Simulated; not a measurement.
## C3H3GaO (charge +4): single-point calculation

- system: C3H3GaO, charge +4
- method: UKS r2SCAN0/def2-SVPD

Some settings of this run were made unusual or wrong on purpose. The geometry comes from this level: PBE0-D4/def2-TZVP. Figures and captions count atoms from 1; the log counts them from 0 in places.

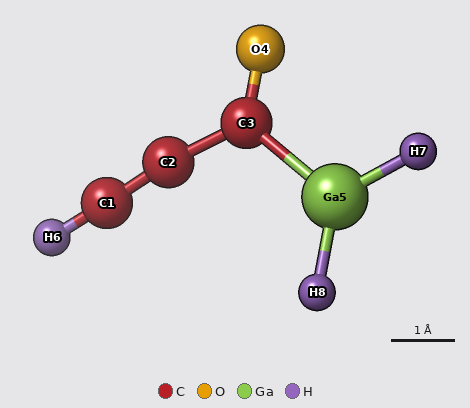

*The structure (ball-and-stick view, seen at a tilt; atoms are numbered from 1 in the order of the input). Sticks mark near contacts.*

Bond lengths as drawn: C–C 1.20 to 1.45 Å, C–Ga 2.04 Å, C–H 1.07 Å, C–O 1.21 Å and Ga–H 1.56 to 1.57 Å.

What the run reported

| quantity | value |
| --- | --- |
| outcome | converged |
| total energy | −57491.2863 eV |
| ⟨S²⟩ | 1.594 |
| SCF solution under orbital rotations | stable |
| largest force (length of the vector) | 8.729 eV/Å |
| hardware | 4 threads of Arm Neoverse V2, 23 GiB of memory available, shared host |
| wall time | 25 s (CPU time 93 s) |
| peak memory | 0.46 GiB |

Diagnosis

A setting was made wrong on purpose: charge. The program still converged, but the numbers can't be taken as results for the intended system. ⟨S²⟩ is 1.59 against 0.00 for a pure state: the solution is spin-contaminated.

The input
```yaml
crystal:
  periodic: [false, false, false]
  atoms:
    - {symbol: C, position_ang: [-0.605030, -0.824003, 2.034356]}
    - {symbol: C, position_ang: [0.016037, -0.158225, 1.245608]}
    - {symbol: C, position_ang: [0.657428, 0.564789, 0.170764]}
    - {symbol: O, position_ang: [1.562880, 1.347880, 0.363826]}
    - {symbol: Ga, position_ang: [-0.015978, 0.226047, -1.729674]}
    - {symbol: H, position_ang: [-1.138082, -1.401383, 2.753839]}
    - {symbol: H, position_ang: [0.711092, 1.030118, -2.857174]}
    - {symbol: H, position_ang: [-1.188356, -0.785233, -1.981544]}
basis:
  gaussian: {orbitals: def2-SVPD, fitting: {mean_field: cc-pVTZ-jkfit}, final_grid: {core_spheres: 8, valence_spheres: 7, degree: 23}}
total_charge: 4
magnetization: {spin_polarized: true, initial_magnetization: 0}
hamiltonian: {xc: {name: r2SCAN0}}
output: {forces: true}
```

Launched with:
```bash
dft run in.yaml --threads 4 --pin off --events-out ev --progress --plain --max-ram 10444MiB
```

The program's output
```
Functional definition: r2SCAN0
  name "r2SCAN0"
  cite "Bursch, Neugebauer, Ehlert & Grimme, J. Chem. Phys. 156, 134105 (2022) doi:10.1063/5.0086040"
  cite "Furness, Kaplan, Ning, Perdew & Sun, J. Phys. Chem. Lett. 11, 8208 (2020) doi:10.1021/acs.jpclett.0c02405"
  cite "Furness, Kaplan, Ning, Perdew & Sun, J. Phys. Chem. Lett. 11, 9248 (2020) doi:10.1021/acs.jpclett.0c03077"
  parent r2scan
  parameter a = 0.25
  parameter k0 = 0.174
  parameter k1 = 0.065
  parameter a1 = 4.9479
  exchange = (1 - a)*r2scan_x(k0 = k0, k1 = k1, a1 = a1) + a*exact_x
  correlation = r2scan_c
613 factors; integrals over basis functions are off by at most 1.7e-1 eV
mean field evaluation 1: about -57411.7064 eV, gradient 1.0e2 eV
mean field evaluation 2: about -56772.0088 eV, gradient 2.5e2 eV
mean field evaluation 4: about -57431.6593 eV, gradient 7.8e1 eV
mean field evaluation 8: about -57488.7196 eV, gradient 5.3e0 eV
mean field evaluation 16: about -57488.9686 eV, gradient 9.0e-3 eV
mean field evaluation 32: about -57491.2862 eV, gradient 8.0e-6 eV
mean field evaluation 64: about -57490.7599 eV, gradient 1.4e-3 eV
mean field evaluation 96: about -57490.4978 eV, gradient 3.5e-2 eV
mean field evaluation 128: about -57490.6155 eV, gradient 2.0e-1 eV
mean field evaluation 160: about -57490.7334 eV, gradient 7.3e-1 eV
mean field -57491.28624714 eV, -2112.7658005889 hartree, gradient 8.0e-6 eV, S^2 1.594402; 11 other end points of the search recorded, 0 dependent functions left out
the calculation of the forces begins
reference -57491.28627312 eV, -2112.7658015436 hartree; 28, 28 occupied and 117, 117 virtual orbitals, 613 factors
Total energy: -57491.28627312 eV, -2112.7658015436 hartree
Atom 0 at    -0.605030    -0.824003     2.034356 Å, force    -2.878332    -3.175596     4.305561 eV/Å
Atom 1 at     0.016037    -0.158225     1.245608 Å, force     4.070342     4.514586    -6.265123 eV/Å
Atom 2 at     0.657428     0.564789     0.170764 Å, force     2.337521     1.246388     6.085335 eV/Å
Atom 3 at     1.562880     1.347880     0.363826 Å, force    -1.474821    -1.130315    -1.357825 eV/Å
Atom 4 at    -0.015978     0.226047    -1.729674 Å, force    -0.178026     0.050360    -1.503409 eV/Å
Atom 5 at    -1.138082    -1.401383     2.753839 Å, force    -1.164757    -1.270430     1.637629 eV/Å
Atom 6 at     0.711092     1.030118    -2.857174 Å, force     1.671561     1.829307    -2.452110 eV/Å
Atom 7 at    -1.188356    -0.785233    -1.981544 Å, force    -2.383488    -2.064301    -0.450057 eV/Å
Dipole moment:    -0.776554    -0.818268     0.886809 e Å
```
